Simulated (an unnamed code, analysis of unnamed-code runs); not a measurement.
**Migration in CaC2 (C2/m): Li_i hop between interstitial places, charge +1**

Wanted: path and barrier of a jump of Li in CaC2 (C2/m) at charge +1. The case: Li_i hop between interstitial places, in a cell of 36 host atoms with 1 Li put in.

Program: the unnamed code. Level of theory: plane-wave PAW DFT, r2SCAN; nudged elastic band between two relaxed defect structures at fixed charge in a uniform background. Results are calculated unless marked as measured.

## (1) Starting point

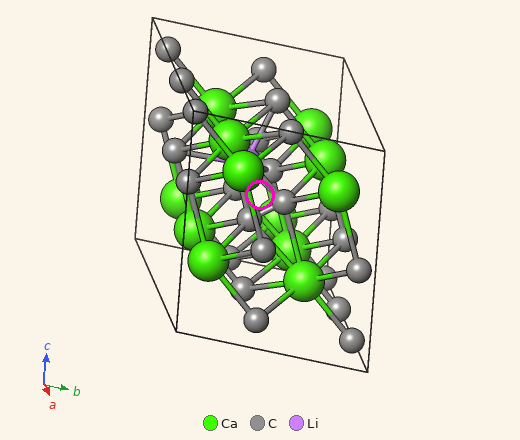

The cell as given, slightly off an axis (calcium green, carbon grey, lithium purple). A ring marks the middle of the ideal hop wherever no atom is near it.

The cell holds 37 atoms: 12 Ca, 24 C and 1 Li. Its edges and angles: a = 11.472 Å, b = 8.119 Å, c = 7.402 Å, α = 105.0°, β = 90.0°, γ = 118.1°. It derives from CaC2 (space group C2/m). Nearest the centre at fractional (0.500, 0.500, 0.500): Li37 at 1.18 Å, C34 at 2.01 Å, C15 at 2.01 Å, C22 at 2.01 Å, C3 at 2.01 Å, Ca20 at 2.39 Å, Ca13 at 2.39 Å, C21 at 3.19 Å. The cell carries charge +1.

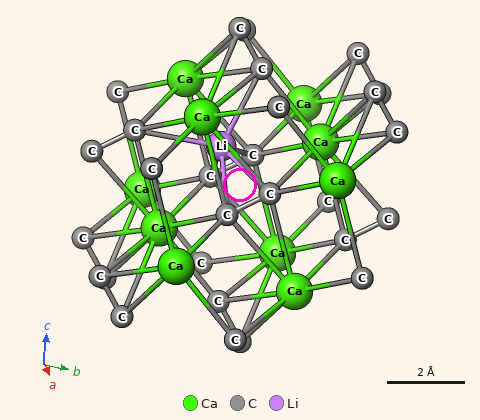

The atoms within 5 Å of the centre. A ring marks the middle of the ideal hop wherever no atom is near it.

The cell's shortest repeat is 7.4 Å.

## (2) Relaxation of the start point, charge +1

A barrier is counted from a minimum, so both ends are relaxed first. Small random displacements break the symmetry of the ideal sites, so that the defect can distort if it gains by it. The charge of +1 is set by the electron count, and a uniform background keeps the cell neutral.

qp1.start/input.yaml reads:

```yaml
crystal:
  lattice:
    - [0.0, -11.47202954, 0.0]
    - [-7.16182549, 3.82400985, 0.00052577]
    - [2.16598813, 0.0, -7.07814921]
  atoms:
    - { symbol: Ca, position: [0.06770079, 0.20310236, 0.24657395] }
    - { symbol: Ca, position: [0.26563255, 0.29689764, 0.75342605] }
    - { symbol: C, position: [0.30694208, 0.42082625, 0.43576593] }
    - { symbol: C, position: [0.02639125, 0.07917375, 0.56423407] }
    - { symbol: C, position: [0.18267747, 0.04803241, 0.94177227] }
    - { symbol: C, position: [0.15065586, 0.45196759, 0.05822773] }
    - { symbol: Ca, position: [0.06770079, 0.70310236, 0.24657395] }
    - { symbol: Ca, position: [0.26563255, 0.79689764, 0.75342605] }
    - { symbol: C, position: [0.30694208, 0.92082625, 0.43576593] }
    - { symbol: C, position: [0.02639125, 0.57917375, 0.56423407] }
    - { symbol: C, position: [0.18267747, 0.54803241, 0.94177227] }
    - { symbol: C, position: [0.15065586, 0.95196759, 0.05822773] }
    - { symbol: Ca, position: [0.40103412, 0.20310236, 0.24657395] }
    - { symbol: Ca, position: [0.59896588, 0.29689764, 0.75342605] }
    - { symbol: C, position: [0.64027542, 0.42082625, 0.43576593] }
    - { symbol: C, position: [0.35972458, 0.07917375, 0.56423407] }
    - { symbol: C, position: [0.5160108, 0.04803241, 0.94177227] }
    - { symbol: C, position: [0.4839892, 0.45196759, 0.05822773] }
    - { symbol: Ca, position: [0.40103412, 0.70310236, 0.24657395] }
    - { symbol: Ca, position: [0.59896588, 0.79689764, 0.75342605] }
    - { symbol: C, position: [0.64027542, 0.92082625, 0.43576593] }
    - { symbol: C, position: [0.35972458, 0.57917375, 0.56423407] }
    - { symbol: C, position: [0.5160108, 0.54803241, 0.94177227] }
    - { symbol: C, position: [0.4839892, 0.95196759, 0.05822773] }
    - { symbol: Ca, position: [0.73436745, 0.20310236, 0.24657395] }
    - { symbol: Ca, position: [0.93229921, 0.29689764, 0.75342605] }
    - { symbol: C, position: [0.97360875, 0.42082625, 0.43576593] }
    - { symbol: C, position: [0.69305792, 0.07917375, 0.56423407] }
    - { symbol: C, position: [0.84934414, 0.04803241, 0.94177227] }
    - { symbol: C, position: [0.81732253, 0.45196759, 0.05822773] }
    - { symbol: Ca, position: [0.73436745, 0.70310236, 0.24657395] }
    - { symbol: Ca, position: [0.93229921, 0.79689764, 0.75342605] }
    - { symbol: C, position: [0.97360875, 0.92082625, 0.43576593] }
    - { symbol: C, position: [0.69305792, 0.57917375, 0.56423407] }
    - { symbol: C, position: [0.84934414, 0.54803241, 0.94177227] }
    - { symbol: C, position: [0.81732253, 0.95196759, 0.05822773] }
    - { symbol: Li, position: [0.472049, 0.416146, 0.614988] }
total_charge: 1
basis:
  ecutwfc: 500
  xc_grid: 2
hamiltonian:
  xc: r2scan
kpoints:
  mp_grid: { grid: [1, 1, 1] }
scf:
  occupations: { method: fixed }
  max_iter: 60
output:
  forces: true
relax:
  f_tol: 0.02
  max_steps: 70
  random_displacement: { amplitude: 0.03, seed: 5116 }
```

The run is started by

```bash
dft run input.yaml --threads 4 --pin off --max-ram 7536MiB --backend cpu --events-out ev --progress --plain --runs-dir out
```

Numbers of over 12 decimals in the logs are rounded to 6 here.

The log of the run:

```text
[... repeated set-up lines and file paths are left out, and long positions are rounded to six places ...]
The last accepted step is kept in <dir> (removed where the run ends without a failure and the disk answers)
Engine: dft, aarch64-unknown-linux-gnu
Pseudopotentials: kind: paw
Pseudopotential: Ca, paw, valence charge 10, recommended cutoff 500 eV (meta_gga), Ca.paw
Pseudopotential: C, paw, valence charge 4, recommended cutoff 500 eV (meta_gga), C.paw
Pseudopotential: Li, paw, valence charge 3, recommended cutoff 500 eV (meta_gga), Li.paw
Functional definition: r2SCAN
  parameter k0 = 0.174
  parameter k1 = 0.065
  parameter a1 = 4.9479
  exchange = r2scan_x(k0 = k0, k1 = k1, a1 = a1)
  correlation = r2scan_c
Crystal: 37 atoms, lattice volume = 581.532 Å³
Basis set: ecut = 500 eV, 14771 PW (Γ), exchange–correlation on 180×120×108 points (8 copies of the dense FFT grid, shifted against one another)
Bands: 146, of which v1, the nominal top of the filled ones, is band 109 counted from 1 (108 counted from 0)
Symmetry: 1 space group operations
k-points: 1
Non-local potential: Ca, projectors of the file, l = 0: 3, l = 1: 2, l = 2: 2
Non-local potential: C, projectors of the file, l = 0: 2, l = 1: 2, l = 2: 1
Non-local potential: Li, projectors of the file, l = 0: 3, l = 1: 2, l = 2: 1
PAW form: soft (Blöchl's): semilocal exchange-correlation on the pseudo side does not see the compensation charge
PAW frozen core: Ca, regenerated for the run's functional (the file was generated under x = pbe(κ = 0.804, μ = 0.219515), c = pbe(β = 0.066725))
PAW frozen core: C, regenerated for the run's functional (the file was generated under x = pbe(κ = 0.804, μ = 0.219515), c = pbe(β = 0.066725))
PAW one-centre angular grid: Ca, 302 points (default); XC on 160 Gauss nodes
PAW one-centre angular grid: C, 302 points (default); XC on 239 of its mesh's 2573 points in the sphere
PAW one-centre angular grid: Li, 302 points (default); XC on 327 of its mesh's 2665 points in the sphere
Initial density: superposition of atomic densities (neutral atoms scaled as one to the charged cell's electrons: chi_scale 0, normalization atom), corrected by the library's trained network
Initial wavefunctions: pseudopotential atomic-orbital guess
Functional: x = r2scan, c = r2scan; τ floored in thin density (d = 2e-4 eV/Å³)
SCF iter   1: F=—  HF=-28115.435518 eV  |F-HF|=—  |Δ(HF+E_count)|=         —  Δρ=5.72e-3  dr2=2.28e-1  dr2_τ=4.01e0  ethr=1.77e-3  ⟨swp⟩=5.0  Hψ=497  notcnv=0  defer=35
preconditioner: auto → Resta (q_TF=auto, 2.317 Å⁻¹)  ε∞=2.8  [insulator: Δε(μ)=3.185 eV  Ē_g=16.026 eV  n_scr=120 (ndim 8)  ℏωp=21.3 eV  f_vac=0.000  ε∞_Penn≈2.8]
SCF iter   2: F=—  HF=-28115.769808 eV  |F-HF|=—  |Δ(HF+E_count)|=   3.34e-1  Δρ=3.66e-3  dr2=6.32e-2  dr2_τ=2.48e-3  ethr=1.05e-4  ⟨swp⟩=2.0  Hψ=216  notcnv=0  defer=35
SCF iter   3: F=—  HF=-28115.748222 eV  |F-HF|=—  |Δ(HF+E_count)|=   2.16e-2  Δρ=8.60e-4  dr2=5.83e-3  dr2_τ=9.38e-4  ethr=2.90e-5  ⟨swp⟩=3.0  Hψ=230  notcnv=0  defer=27
automatic band count: iteration 3 solves 138 bands in place of 146: the levels show a gap, and the empty bands left out lie too high to hold charge; the band table lists the bands solved (type scf.n_extra_bands for more)
SCF iter   4: F=—  HF=-28115.748837 eV  |F-HF|=—  |Δ(HF+E_count)|=   6.15e-4  Δρ=4.28e-4  dr2=1.51e-3  dr2_τ=1.78e-4  ethr=2.67e-6  ⟨swp⟩=2.0  Hψ=200  notcnv=0  defer=27
SCF iter   5: F=—  HF=-28115.748661 eV  |F-HF|=—  |Δ(HF+E_count)|=   1.76e-4  Δρ=1.45e-4  dr2=8.73e-5  dr2_τ=1.22e-5  ethr=6.94e-7  ⟨swp⟩=2.0  Hψ=177  notcnv=0  defer=27
SCF iter   6: F=—  HF=-28115.748698 eV  |F-HF|=—  |Δ(HF+E_count)|=   3.74e-5  Δρ=4.69e-5  dr2=1.75e-5  dr2_τ=1.42e-6  ethr=4.01e-8  ⟨swp⟩=2.0  Hψ=178  notcnv=0  defer=27
SCF iter   7: F=-28115.748699 eV  HF=-28115.748703 eV  |F-HF|=3.90e-6  |Δ(HF+E_count)|=   4.58e-6  Δρ=2.46e-5  dr2=5.86e-6  dr2_τ=5.95e-7  ethr=4.59e-9  ⟨swp⟩=5.0  Hψ=408  notcnv=0
SCF 1 converged in 7 iterations: F = -28115.748699 eV  dr2 = 5.86e-6
  greatest PAW one-centre occupation: 0.999 electrons in one spin orbital (limit 2), on the Li atom at site 36 (counted from 0), in its partial waves of l = 0
relax step   1: F+E_penalty+E_count = -28115.74869899 eV  Δ(F+E_penalty+E_count) = +0.000e0 eV  max|allowed force component| = 4.098e0 eV/Å  Δτ_max = 0.0000 Å  (7 SCF iters, dr2 threshold 1.00e-5 eV, accepted)
[... the SCF cycles and remarks between the steps are left out from here to the last step ...]
relax step   2: F+E_penalty+E_count = -28117.19282419 eV  Δ(F+E_penalty+E_count) = -1.444e0 eV  max|allowed force component| = 5.526e-1 eV/Å  Δτ_max = 0.1923 Å  (6 SCF iters, dr2 threshold 1.00e-4 eV, accepted)
relax step   3: F+E_penalty+E_count = -28117.23944736 eV  Δ(F+E_penalty+E_count) = -4.662e-2 eV  max|allowed force component| = 7.642e-1 eV/Å  Δτ_max = 0.2000 Å  (7 SCF iters, dr2 threshold 1.91e-5 eV, accepted)
relax step   4: F+E_penalty+E_count = -28117.43316125 eV  Δ(F+E_penalty+E_count) = -1.937e-1 eV  max|allowed force component| = 1.044e-1 eV/Å  Δτ_max = 0.1171 Å  (6 SCF iters, dr2 threshold 3.65e-5 eV, accepted)
relax step   5: F+E_penalty+E_count = -28117.44100356 eV  Δ(F+E_penalty+E_count) = -7.842e-3 eV  max|allowed force component| = 7.470e-2 eV/Å  Δτ_max = 0.0493 Å  (7 SCF iters, dr2 threshold 6.82e-7 eV, accepted)
relax step   6: F+E_penalty+E_count = -28117.44459737 eV  Δ(F+E_penalty+E_count) = -3.594e-3 eV  max|allowed force component| = 2.362e-2 eV/Å  Δτ_max = 0.0206 Å  (7 SCF iters, accepted)
SCF iter   1: F=—  HF=-28117.441445 eV  |F-HF|=—  |Δ(HF+E_count)|=         —  Δρ=9.13e-4  dr2=2.56e-3  dr2_τ=9.57e-3  ethr=1.27e-5  ⟨swp⟩=3.0  Hψ=240  notcnv=0  defer=27
automatic band count: iteration 1 solves 138 bands in place of 146: the levels show a gap, and the empty bands left out lie too high to hold charge; the band table lists the bands solved (type scf.n_extra_bands for more)
SCF iter   2: F=—  HF=-28117.444040 eV  |F-HF|=—  |Δ(HF+E_count)|=   2.59e-3  Δρ=4.75e-4  dr2=6.61e-4  dr2_τ=2.91e-5  ethr=1.18e-6  ⟨swp⟩=2.0  Hψ=253  notcnv=0  defer=27
SCF iter   3: F=—  HF=-28117.444081 eV  |F-HF|=—  |Δ(HF+E_count)|=   4.08e-5  Δρ=1.58e-4  dr2=2.03e-4  dr2_τ=2.85e-5  ethr=3.03e-7  ⟨swp⟩=2.0  Hψ=174  notcnv=0  defer=26
SCF iter   4: F=—  HF=-28117.444067 eV  |F-HF|=—  |Δ(HF+E_count)|=   1.38e-5  Δρ=4.08e-5  dr2=6.58e-6  dr2_τ=5.50e-7  ethr=9.30e-8  ⟨swp⟩=2.0  Hψ=172  notcnv=0  defer=24
SCF iter   5: F=—  HF=-28117.444971 eV  |F-HF|=—  |Δ(HF+E_count)|=   9.04e-4  Δρ=1.71e-5  dr2=2.35e-6  dr2_τ=2.51e-7  ethr=3.02e-9  ⟨swp⟩=2.0  Hψ=210  notcnv=0  defer=24
SCF iter   6: F=—  HF=-28117.444970 eV  |F-HF|=—  |Δ(HF+E_count)|=   2.79e-7  Δρ=5.40e-6  dr2=1.96e-7  dr2_τ=2.55e-8  ethr=1.08e-9  ⟨swp⟩=2.0  Hψ=173  notcnv=0  defer=24
SCF iter   7: F=-28117.444970 eV  HF=-28117.444970 eV  |F-HF|=4.64e-9  |Δ(HF+E_count)|=   1.40e-8  Δρ=2.12e-6  dr2=2.27e-8  dr2_τ=2.45e-9  ethr=4.59e-11  ⟨swp⟩=4.0  Hψ=396  notcnv=0
SCF 7 converged in 7 iterations: F = -28117.444970 eV  dr2 = 2.27e-8
relax step   7: F+E_penalty+E_count = -28117.44497036 eV  Δ(F+E_penalty+E_count) = -3.730e-4 eV  max|allowed force component| = 6.649e-3 eV/Å  Δτ_max = 0.0081 Å  (7 SCF iters, accepted)
SCF converged after 7 iterations
the last check of whether an eigenvalue changes by more than its tolerance under the output density was not made (final_scf_spared)
Free energy (F): -28117.444970 eV
Harris-Foulkes:  -28117.444970 eV  (|F-HF|=4.64e-9)
Internal energy: -28117.444970 eV  (E = F + TS)
E sigma→0 (E₀):  -28117.444970 eV
Fermi energy:    4.114031 eV
--- Per-component energies (eV) ---
  E_band       = -2061.057004
  E_kinetic    = 5426.206696
  E_local      = -11662.291144  (includes V_loc(G=0)·N_el)
  E_nonlocal   = 1388.405042
  E_hartree    = 3667.688545
  E_xc         = -2765.161606
  E_vxc        = -3877.238279  (∫ρ·V_xc dr)
  E_paw        = -12797.296178  (= ΣΔE_a)
  E_vpaw       = -897.438821  (= ΣTr[D̂ρ^β])
  E_aug_tail   = -0.000066  (compensation charges beyond the density's cutoff)
  E_vtau       = 225.922159  (kinetic-family band-sum trace: ∫τ·v_τ [+ j·A + Jᵃ·Aᵃ] dr)
  E_ewald      = -11371.753706
  E_core_change = -3.242553  (= ΣΔE_core)
  E_smearing   = -0.000000  (= −TS)
  E_closure    = 0.000000  (closes the sum)
  E_deformation_potential = 14.272207  (in the stress; not in F)
  Σ components = -28117.444970   (vs F -28117.444970, Δ=0.00e0)
--- Forces (eV/Å), atoms counted from 1 ---
  atom   1  Ca     0.00074403    -0.00001359     0.00150772
  atom   2  Ca     0.00261507    -0.00217456    -0.00143185
  atom   3  C     -0.00177494     0.00109550     0.00029170
  atom   4  C     -0.00111645    -0.00242426    -0.00235552
  atom   5  C     -0.00076668    -0.00287404     0.00073014
  atom   6  C     -0.00105987     0.00136177    -0.00084511
  atom   7  Ca    -0.00372388     0.00004707     0.00035102
  atom   8  Ca    -0.00136457    -0.00040169     0.00246169
  atom   9  C      0.00340453     0.00649216     0.00091521
  atom  10  C     -0.00056919    -0.00132093     0.00003563
  atom  11  C      0.00030602    -0.00578405    -0.00298737
  atom  12  C     -0.00087313     0.00128328    -0.00393471
  atom  13  Ca     0.00665198     0.00049841     0.00127416
  atom  14  Ca    -0.00110627     0.00331068    -0.00075136
  atom  15  C      0.00196944     0.00129421     0.00107826
  atom  16  C     -0.00168558    -0.00456120     0.00077187
  atom  17  C     -0.00171184    -0.00306211    -0.00410091
  atom  18  C      0.00528043     0.00487589    -0.00312873
  atom  19  Ca    -0.00107739    -0.00103520     0.00495540
  atom  20  Ca    -0.00006316    -0.00022685     0.00077138
  atom  21  C     -0.00156040     0.00073938    -0.00110745
  atom  22  C      0.00019668    -0.00005906    -0.00150906
  atom  23  C     -0.00048562    -0.00489742     0.00570871
  atom  24  C     -0.00260158     0.00564319    -0.00051847
  atom  25  Ca    -0.00193419     0.00198300    -0.00025751
  atom  26  Ca     0.00174626     0.00222053     0.00121210
  atom  27  C     -0.00045945     0.00184694     0.00026825
  atom  28  C     -0.00117192    -0.00092488     0.00118707
  atom  29  C      0.00174560     0.00041036    -0.00032131
  atom  30  C      0.00075346    -0.00045843    -0.00260157
  atom  31  Ca    -0.00112341    -0.00050554    -0.00238567
  atom  32  Ca     0.00169987    -0.00147962    -0.00046912
  atom  33  C      0.00149520     0.00158689     0.00083245
  atom  34  C      0.00015026    -0.00139053    -0.00233341
  atom  35  C     -0.00050239    -0.00103805     0.00268873
  atom  36  C     -0.00218391     0.00000459     0.00022182
  atom  37  Li     0.00027137     0.00024365     0.00221408
  max |Σ_I F_I| component: 1.56e-3 eV/Å
--- Relaxed structure (7 steps of the walk, 7 accepted, 0 SCFs on fresh bases) ---
  F+E_penalty+E_count = -28117.44497036 eV   max|allowed force component| = 6.649e-3 eV/Å
  atoms:
    - { symbol: Ca, position: [0.067643, 0.200126, 0.247867] }
    - { symbol: Ca, position: [0.244942, 0.286541, 0.760183] }
    - { symbol: C, position: [0.311509, 0.417954, 0.436257] }
    - { symbol: C, position: [0.016410, 0.077612, 0.563479] }
    - { symbol: C, position: [0.179038, 0.040228, 0.939812] }
    - { symbol: C, position: [0.154829, 0.454105, 0.060286] }
    - { symbol: Ca, position: [0.069878, 0.704599, 0.252663] }
    - { symbol: Ca, position: [0.262236, 0.792746, 0.746031] }
    - { symbol: C, position: [0.319594, 0.937312, 0.448369] }
    - { symbol: C, position: [0.022455, 0.581383, 0.563384] }
    - { symbol: C, position: [0.181670, 0.554362, 0.947763] }
    - { symbol: C, position: [0.148594, 0.945570, 0.057208] }
    - { symbol: Ca, position: [0.398386, 0.194588, 0.214486] }
    - { symbol: Ca, position: [0.609049, 0.289508, 0.760001] }
    - { symbol: C, position: [0.634719, 0.418346, 0.437939] }
    - { symbol: C, position: [0.366224, 0.110166, 0.549213] }
    - { symbol: C, position: [0.509760, 0.046257, 0.945112] }
    - { symbol: C, position: [0.489943, 0.469903, 0.050202] }
    - { symbol: Ca, position: [0.403157, 0.703448, 0.250727] }
    - { symbol: Ca, position: [0.608641, 0.822630, 0.767447] }
    - { symbol: C, position: [0.641158, 0.919237, 0.438714] }
    - { symbol: C, position: [0.362737, 0.578605, 0.562518] }
    - { symbol: C, position: [0.504173, 0.516853, 0.900462] }
    - { symbol: C, position: [0.488612, 0.944916, 0.055285] }
    - { symbol: Ca, position: [0.738200, 0.205976, 0.254199] }
    - { symbol: Ca, position: [0.934162, 0.305019, 0.759437] }
    - { symbol: C, position: [0.978827, 0.420605, 0.439591] }
    - { symbol: C, position: [0.697283, 0.079034, 0.565010] }
    - { symbol: C, position: [0.851232, 0.055719, 0.950476] }
    - { symbol: C, position: [0.818102, 0.451390, 0.062183] }
    - { symbol: Ca, position: [0.735655, 0.703607, 0.248578] }
    - { symbol: Ca, position: [0.928751, 0.795791, 0.755140] }
    - { symbol: C, position: [0.974549, 0.917467, 0.439519] }
    - { symbol: C, position: [0.684457, 0.579038, 0.563842] }
    - { symbol: C, position: [0.848051, 0.549448, 0.947560] }
    - { symbol: C, position: [0.816847, 0.950017, 0.058285] }
    - { symbol: Li, position: [0.471626, 0.422600, 0.597218] }
```

The job ended after 30 s (4 threads of Arm Neoverse V1, shared host; peak memory 0.82 GiB).

(Part 1 of 4 ends here.)

[Logs are printed without paths, hosts, clocks, repeated set-up lines and the standing remarks that a program may print on its own settings, such as how far it seeks lower states.]

[Hosts, paths, dates, database ids (printed as entryN), source tags and the programs' standing remarks are cut or masked in the printed files.]
